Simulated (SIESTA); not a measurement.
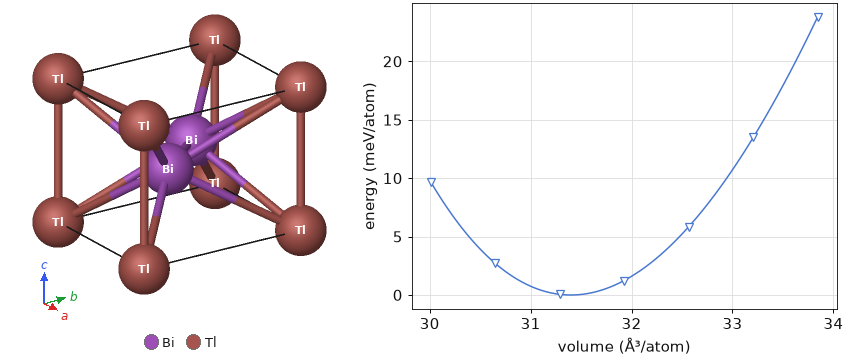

Plotted: energy against volume for TlBi₂, space group P6/mmm (No. 191). The conventional cell is drawn beside the plot.

Starting cell:
```
Bi Tl
1.0
     5.70866    0.00000    0.00000
    -2.85433    4.94385    0.00000
     0.00000    0.00000    3.39376
Bi Tl
2 1
Direct
  0.33333 0.66667 0.50000
  0.66667 0.33333 0.50000
  0.00000 0.00000 0.00000
```

How it was computed, with SIESTA 5.4.2: DFT in numerical atomic orbitals with pseudopotentials, no spin polarisation; energies at scaled volumes of the given cell, shape and fractions fixed, counted from the fit's minimum, third-order Birch-Murnaghan fit. Level: vdW-DF-cx.

k mesh 6×6×8; occupations Fermi–Dirac; smearing width 0.05 eV; potentials PseudoDojo 0.4 standard, converted to PSML; program settings basis DZP, mesh cutoff 500 Ry.

### How stiff is the solid, and where is its volume at rest?

A third-order Birch–Murnaghan fit gives V0 = 31.40 Å³/atom, B0 = 46.3 GPa and B′ = 4.8.

Caveats: spin-orbit coupling left out, heavy elements; shape and atomic fractions are frozen while scaling, which makes layered, chain and framework solids too stiff.

Cost: the vdW-DF-cx equation of state behind this (3 atoms in its input) took 7.3 min (wall time) on one thread of Arm Neoverse V2. The host was shared with other jobs.
